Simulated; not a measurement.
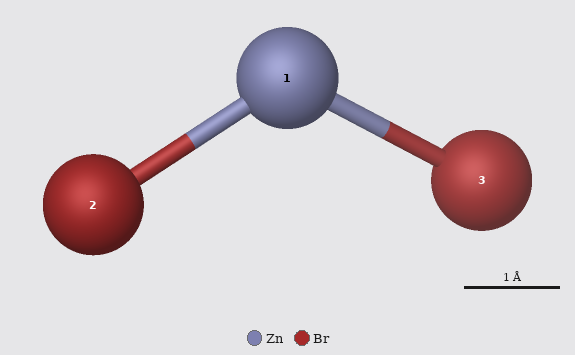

**Figure 1.** The structure as given in the input (ball-and-stick view, seen at a tilt; atoms are numbered from 1 in the order of the input). Sticks mark near contacts. Bond lengths as drawn: Br–Zn 2.47 Å.

ZnBr₂ (charge −4): single-point calculation

System: ZnBr₂, charge −4.
Method: UKS revPBE0-d4/pcseg-2.

Some settings of this run were made unusual or wrong on purpose. The geometry comes from this level: PBE-D4/def2-TZVPD.

### Input
```yaml
crystal:
  periodic: [false, false, false]
  atoms:
    - {symbol: Zn, position_ang: [-0.212814, -0.541677, 0.579110]}
    - {symbol: Br, position_ang: [1.566670, -1.101014, -1.035832]}
    - {symbol: Br, position_ang: [-1.353856, 1.642692, 0.456731]}
basis:
  gaussian: {orbitals: pcseg-2}
total_charge: -4
magnetization: {spin_polarized: true, initial_magnetization: 0}
hamiltonian: {xc: {name: revPBE0}, dispersion: d4}
scf: {omitted_lower_state_checks: [starts]}
```

Run as:
```bash
dft run in.yaml --threads 4 --pin off --events-out ev --progress --plain --max-ram 3916MiB
```

### Log
```
Functional definition: revPBE0
  name "revPBE0"
  cite "Zhang & Yang, Phys. Rev. Lett. 80, 890 (1998) doi:10.1103/PhysRevLett.80.890"
  cite "Adamo & Barone, J. Chem. Phys. 110, 6158 (1999) doi:10.1063/1.478522"
  cite "Perdew, Burke & Ernzerhof, Phys. Rev. Lett. 77, 3865 (1996) doi:10.1103/PhysRevLett.77.3865"
  parameter a = 0.25
  parameter kappa = 1.245
  parameter beta = 0.06672455060314922
  exchange = (1 - a)*pbe_x(kappa = kappa, mu = beta*pi^2/3) + a*exact_x
  correlation = pbe_c(beta = beta)
these checks for a lower state are left out or cut short: starts
1017 factors; integrals over basis functions are off by at most 9.9e-4 eV
mean field evaluation 1: about -188443.1537 eV, gradient 7.7e1 eV
mean field evaluation 2: about -188434.7447 eV, gradient 9.5e1 eV
mean field evaluation 4: about -188464.5701 eV, gradient 2.8e1 eV
mean field evaluation 8: about -188470.8817 eV, gradient 3.4e-1 eV
mean field evaluation 16: about -188470.9258 eV, gradient 1.2e-2 eV
mean field evaluation 32: about -188470.9947 eV, gradient 6.0e-1 eV
mean field evaluation 64: about -188471.3709 eV, gradient 8.8e-2 eV
a density is far from that of the atoms, so the factors are made again for it
1094 factors; integrals over basis functions are off by at most 6.7e-4 eV
mean field -188471.42906855 eV, -6926.1972677462 hartree, gradient 1.7e-5 eV, S^2 1.015136; 0 other end points of the search recorded, 0 dependent functions left out
reference -188471.42909236 eV, -6926.1972686211 hartree; 52, 52 occupied and 90, 90 virtual orbitals, 1094 factors
Total energy: -188471.64133893 eV, -6926.2050685388 hartree
Checks for a lower state left out: starts
```

### Outcome

| quantity | value |
| --- | --- |
| outcome | converged |
| total energy | −188471.6413 eV |
| mean-field energy | −188471.4291 eV |
| dispersion energy | −0.2122 eV |
| ⟨S²⟩ | 1.015 |
| SCF solution under orbital rotations | stable |
| hardware | 4 threads of AMD EPYC, 23 GiB of memory available, shared host |
| wall time | 36 s (CPU time 2.3 min) |
| peak memory | 0.66 GiB |

This input holds a deliberate fault: charge. The program still converged, but the numbers can't be taken as results for the intended system. ⟨S²⟩ is 1.02 against 0.00 for a pure state: the solution is spin-contaminated.
